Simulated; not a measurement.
# AlAu: a phonon dispersion with imaginary modes

AlAu in the cubic space group Pm3̄m, a = 3.147 Å. The phonons were computed with LDA from force constants that density-functional perturbation theory gave on 4 × 4 × 4 wavevectors, at the computed lattice constants.

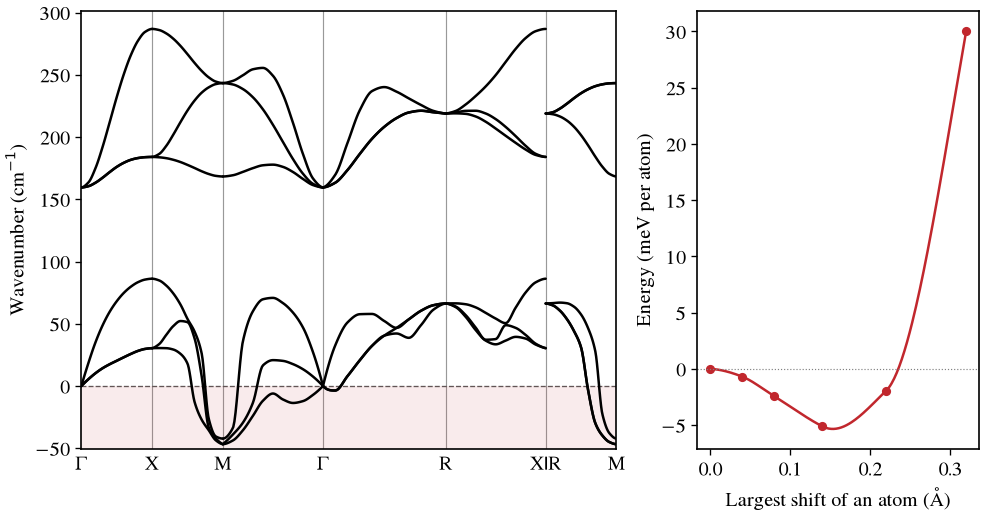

What lies below zero in the plot are imaginary frequencies. Three branches dip below zero; the softest mode has 46.7i cm⁻¹, at M. A static lattice of this kind isn't a minimum of the energy with LDA: displacing the atoms along the softest mode lowers it. In it Au has 88 % of the kinetic energy. The right-hand panel shows the energy as the atoms are moved along this pattern in the fixed cell: it falls to −5.1 meV per atom at a shift of about 0.14 Å and then rises again, one side of a double well. Interpolated over the whole Brillouin zone, roughly 5 % of the modes are imaginary. Vibrations at finite temperature, which this calculation leaves out, can still hold such a structure together.

Whether AlAu takes this structure at room conditions isn't tested here.

Run time: 7.3 min on 4 threads of Arm Neoverse V1, shared host (DFPT phonons, LDA, AlAu, 2 atoms, k-mesh 12×12×12, cutoff 1034 eV, q-mesh 4×4×4).
